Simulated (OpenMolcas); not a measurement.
# Run report: Fe³⁺, multiconfigurational calculation

System: Fe³⁺, among 4 point charges of −2 e at 1.73 Å, tetrahedron (Td), whose field is part of the energies.
Method: state-averaged SS-CASPT2, IPEA shift 0.25, imaginary shift 0.1 hartree, closed shells 3s 3p correlated, active space 5 electrons in the shell 3d, basis ANO-RCC-VDZP, DKH2 scalar Hamiltonian, spin-orbit coupling by RASSI with atomic mean-field integrals (OpenMolcas).

### The input
```
&GATEWAY
Coord
1

Fe 0.0 0.0 0.0
Basis=ANO-RCC-VDZP
Group=NoSym
NoMove
AngMom=0.0 0.0 0.0
AMFI
XField
4 Angstrom 0
0.998816 0.998816 0.998816 -2.000000
0.998816 -0.998816 -0.998816 -2.000000
-0.998816 0.998816 -0.998816 -2.000000
-0.998816 -0.998816 0.998816 -2.000000
&SEWARD
&RASSCF
FileOrb=start.orb
Symmetry=1
Spin=6
nActEl=5 0 0
Inactive=9
Ras2=5
CIRoot=1 1 1
SDav=1
CIMx=300
Iter=120 100
PrWF=0.3
OrbListing=Nothing
MaxOrb=0
>>> COPY $Project.JobIph JOB001
&RASSCF
FileOrb=start.orb
Symmetry=1
Spin=4
nActEl=5 0 0
Inactive=9
Ras2=5
CIRoot=24 24 1
SDav=24
CIMx=300
Iter=120 100
PrWF=0.3
OrbListing=Nothing
MaxOrb=0
>>> COPY $Project.JobIph JOB002
&RASSCF
FileOrb=start.orb
Symmetry=1
Spin=2
nActEl=5 0 0
Inactive=9
Ras2=5
CIRoot=75 75 1
SDav=75
CIMx=300
Iter=120 100
PrWF=0.3
OrbListing=Nothing
MaxOrb=0
>>> COPY $Project.JobIph JOB003
&RASSI
NrOfJobIphs=3 1 24 75
1
1 2 3 4 5 6 7 8 9 10 11 12 13 14 15 16 17 18 19 20 21 22 23 24
1 2 3 4 5 6 7 8 9 10 11 12 13 14 15 16 17 18 19 20 21 22 23 24 25 26 27
28 29 30 31 32 33 34 35 36 37 38 39 40 41 42 43 44 45 46 47 48 49 50 51
52 53 54 55 56 57 58 59 60 61 62 63 64 65 66 67 68 69 70 71 72 73 74 75
IphNames
JOB001
JOB002
JOB003
EJob
SpinOrbit
DIPRint=1.0
SOCoupling=1000.0
Subsets=2
Property=9
'ANGMOM' 1 'ANGMOM' 2 'ANGMOM' 3 'MLTPL  1' 1 'MLTPL  1' 2 'MLTPL  1' 3
'AMFI' 1 'AMFI' 2 'AMFI' 3
SOProperty=3
'ANGMOM' 1 'ANGMOM' 2 'ANGMOM' 3
>>> COPY JOB001 $Project.JobIph
&CASPT2
Multistate=1 1
Frozen=5
IPEA=0.25
Imaginary=0.1
MaxIter=60
WThr=0.0 0.3 0.05
PrWF=0.5
NoMix
>>> COPY JOB002 $Project.JobIph
&CASPT2
Multistate=24 1 2 3 4 5 6 7 8 9 10 11 12 13 14 15 16 17 18 19 20 21 22
23 24
NoMult
Frozen=5
IPEA=0.25
Imaginary=0.1
MaxIter=60
WThr=0.0 0.3 0.05
PrWF=0.5
NoMix
>>> COPY JOB003 $Project.JobIph
&CASPT2
Multistate=75 1 2 3 4 5 6 7 8 9 10 11 12 13 14 15 16 17 18 19 20 21 22
23 24 25 26 27 28 29 30 31 32 33 34 35 36 37 38 39 40 41 42 43 44 45 46
47 48 49 50 51 52 53 54 55 56 57 58 59 60 61 62 63 64 65 66 67 68 69 70
71 72 73 74 75
NoMult
Frozen=5
IPEA=0.25
Imaginary=0.1
MaxIter=60
WThr=0.0 0.3 0.05
PrWF=0.5
NoMix
```

The file start.orb holds starting orbitals from an earlier step. A driver script formed the levels outside the program, from RASSI's spin-orbit matrix and the CASPT2 energies (for multi-state variants, the effective Hamiltonian), averaged over the components of each term or state. The log and the time are those of the CASPT2 step.

Hardware: 1 thread of Intel Xeon (Sapphire Rapids), 16 GiB of memory available, shared host.

Command:
```bash
OMP_NUM_THREADS=1 MOLCAS_MEM=1689 MOLCAS_PROJECT=a pymolcas a.inp > a.log  # once for each step of the input, in one work folder
```

### Log (extracts)
```
--- CASPT2 ---
Orbital specifications:
      -----------------------

      Symmetry species                           1
                                                 a
      Frozen orbitals                            5
      Inactive orbitals                          4
      Active orbitals                            5
      Secondary orbitals                        20
      Deleted orbitals                           0
      Number of basis functions                 34
Type of calculation                        SS-CASPT2
      Fock operator                              state-specific
      IPEA shift                                 0.25
      Real shift                                 0.00
      Imaginary shift                            0.10
      The input orbitals will be transformed to quasi-canonical
Reference energy:       -1276.8302781719
      E2 (Non-variational):      -0.2670430008
      Shift correction:          -0.0000906329
      E2 (Variational):          -0.2671336338
      Total energy:           -1277.0974118057
      Residual norm:              0.0000000832
      Reference weight:           0.95914
      Contributions to the CASPT2 correlation energy
      Active & Virtual Only:         -0.0539649724
      One Inactive Excited:          -0.1367824693
      Two Inactive Excited:          -0.0762955592
::    CASPT2 Root  1     Total energy:  -1277.09741181
--- CASPT2 ---
Orbital specifications:
      -----------------------

      Symmetry species                           1
                                                 a
      Frozen orbitals                            5
      Inactive orbitals                          4
      Active orbitals                            5
      Secondary orbitals                        20
      Deleted orbitals                           0
      Number of basis functions                 34
Type of calculation                        SS-CASPT2
      Fock operator                              state-specific
      IPEA shift                                 0.25
      Real shift                                 0.00
      Imaginary shift                            0.10
      The input orbitals will be transformed to quasi-canonical
Reference energy:       -1276.6652069243
      E2 (Non-variational):      -0.2794813038
      Shift correction:          -0.0001273729
      E2 (Variational):          -0.2796086767
      Total energy:           -1276.9448156010
      Residual norm:              0.0000005852
      Reference weight:           0.95555
      Contributions to the CASPT2 correlation energy
      Active & Virtual Only:         -0.0588755060
      One Inactive Excited:          -0.1434912431
      Two Inactive Excited:          -0.0771145546
Reference energy:       -1276.6652069243
      E2 (Non-variational):      -0.2795729951
      Shift correction:          -0.0001268974
      E2 (Variational):          -0.2796998925
      Total energy:           -1276.9449068168
      Residual norm:              0.0000005880
      Reference weight:           0.95553
      Contributions to the CASPT2 correlation energy
      Active & Virtual Only:         -0.0589080112
      One Inactive Excited:          -0.1435269109
      Two Inactive Excited:          -0.0771380730
::    CASPT2 Root  1     Total energy:  -1276.94481560
::    CASPT2 Root  2     Total energy:  -1276.94490682
::    CASPT2 Root  3     Total energy:  -1276.94442610
::    CASPT2 Root  4     Total energy:  -1276.94180808
::    CASPT2 Root  5     Total energy:  -1276.94181334
::    CASPT2 Root  6     Total energy:  -1276.94184364
::    CASPT2 Root  7     Total energy:  -1276.94107888
::    CASPT2 Root  8     Total energy:  -1276.94144899
::    CASPT2 Root  9     Total energy:  -1276.94155617
::    CASPT2 Root 10     Total energy:  -1276.91961645
::    CASPT2 Root 11     Total energy:  -1276.91955457
::    CASPT2 Root 12     Total energy:  -1276.91914024
::    CASPT2 Root 13     Total energy:  -1276.91120284
::    CASPT2 Root 14     Total energy:  -1276.91130932
::    CASPT2 Root 15     Total energy:  -1276.91128956
::    CASPT2 Root 16     Total energy:  -1276.91064291
::    CASPT2 Root 17     Total energy:  -1276.91064787
::    CASPT2 Root 18     Total energy:  -1276.84510962
::    CASPT2 Root 19     Total energy:  -1276.84233538
::    CASPT2 Root 20     Total energy:  -1276.84190357
::    CASPT2 Root 21     Total energy:  -1276.84181099
::    CASPT2 Root 22     Total energy:  -1276.84123006
::    CASPT2 Root 23     Total energy:  -1276.84121971
::    CASPT2 Root 24     Total energy:  -1276.84118305
--- CASPT2 ---
Orbital specifications:
      -----------------------

      Symmetry species                           1
                                                 a
      Frozen orbitals                            5
      Inactive orbitals                          4
      Active orbitals                            5
      Secondary orbitals                        20
      Deleted orbitals                           0
      Number of basis functions                 34
Type of calculation                        SS-CASPT2
      Fock operator                              state-specific
      IPEA shift                                 0.25
      Real shift                                 0.00
      Imaginary shift                            0.10
      The input orbitals will be transformed to quasi-canonical
Reference energy:       -1276.5944740434
      E2 (Non-variational):      -0.2791136197
      Shift correction:          -0.0001414950
      E2 (Variational):          -0.2792551146
      Total energy:           -1276.8737291580
      Residual norm:              0.0000001679
      Reference weight:           0.95539
      Contributions to the CASPT2 correlation energy
      Active & Virtual Only:         -0.0567408903
      One Inactive Excited:          -0.1521427210
      Two Inactive Excited:          -0.0702300083
Reference energy:       -1276.5944740434
      E2 (Non-variational):      -0.2790633478
      Shift correction:          -0.0001397636
      E2 (Variational):          -0.2792031114
      Total energy:           -1276.8736771548
      Residual norm:              0.0000001594
      Reference weight:           0.95542
      Contributions to the CASPT2 correlation energy
      Active & Virtual Only:         -0.0567084489
      One Inactive Excited:          -0.1521316089
      Two Inactive Excited:          -0.0702232899
::    CASPT2 Root  1     Total energy:  -1276.87372916
::    CASPT2 Root  2     Total energy:  -1276.87367715
::    CASPT2 Root  3     Total energy:  -1276.87385087
::    CASPT2 Root  4     Total energy:  -1276.87246967
::    CASPT2 Root  5     Total energy:  -1276.87260142
::    CASPT2 Root  6     Total energy:  -1276.87252647
::    CASPT2 Root  7     Total energy:  -1276.87271608
::    CASPT2 Root  8     Total energy:  -1276.87092879
::    CASPT2 Root  9     Total energy:  -1276.87077828
::    CASPT2 Root 10     Total energy:  -1276.87088327
::    CASPT2 Root 11     Total energy:  -1276.86994666
::    CASPT2 Root 12     Total energy:  -1276.86984002
::    CASPT2 Root 13     Total energy:  -1276.86992908
::    CASPT2 Root 14     Total energy:  -1276.86126251
::    CASPT2 Root 15     Total energy:  -1276.86136705
::    CASPT2 Root 16     Total energy:  -1276.86133073
::    CASPT2 Root 17     Total energy:  -1276.85703528
::    CASPT2 Root 18     Total energy:  -1276.85710827
::    CASPT2 Root 19     Total energy:  -1276.84972754
::    CASPT2 Root 20     Total energy:  -1276.84967112
::    CASPT2 Root 21     Total energy:  -1276.84967937
::    CASPT2 Root 22     Total energy:  -1276.84688107
::    CASPT2 Root 23     Total energy:  -1276.84342104
::    CASPT2 Root 24     Total energy:  -1276.84342914
::    CASPT2 Root 25     Total energy:  -1276.84336521
::    CASPT2 Root 26     Total energy:  -1276.82677510
::    CASPT2 Root 27     Total energy:  -1276.82681392
::    CASPT2 Root 28     Total energy:  -1276.82689353
::    CASPT2 Root 29     Total energy:  -1276.82487807
::    CASPT2 Root 30     Total energy:  -1276.82505632
```

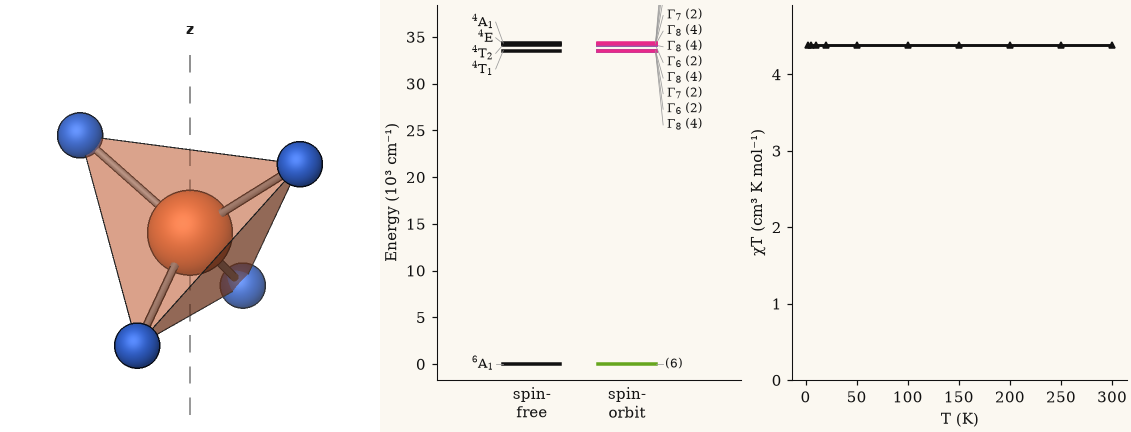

Figure 1. Fe³⁺ (3d⁵) among 4 point charges of −2 e at 1.73 Å, arranged as: tetrahedron (Td), with its levels and susceptibility. Labels give the representation in O, Td, D4 or D3 as the site allows (double group for half-integer spin) where it could be assigned and, in brackets, the degeneracy; spin-free states, where drawn, share the zero of the spin-orbit levels. Powder susceptibility by Van Vleck's formula. The ground level is 6-fold degenerate, 100 % from states of spin multiplicity 6. The next level lies at 33,500 cm⁻¹ (Γ₈). The lowest spin-free state is ⁶A₁, from the free-ion S term. χT is 4.39 cm³ K mol⁻¹ at 2 K and 4.39 at 300 K, an effective moment of 5.92 μB.

### Key numbers

| quantity | value |
| --- | --- |
| outcome | converged |
| energy of the lowest spin-free term | −1277.09741 hartree |
| energy of the lowest spin-orbit level | −1277.09756 hartree |
| CASPT2 correlation energy | −0.2671 hartree |
| largest spread among components of a term | 115.1 cm⁻¹ |
| lowest reference weight | 0.946 |
| wall time | 7.7 s |
| peak memory | 0.35 GiB |

### Notes

The components of ⁴T1, which symmetry makes degenerate, are split by 115 cm⁻¹ in CASPT2, and those of 5 more by over 50 cm⁻¹. This is an artefact; the levels of such states rest on averages and are uncertain by about as much. Caveats: point charges lack covalency, field too small at true ligand charges.
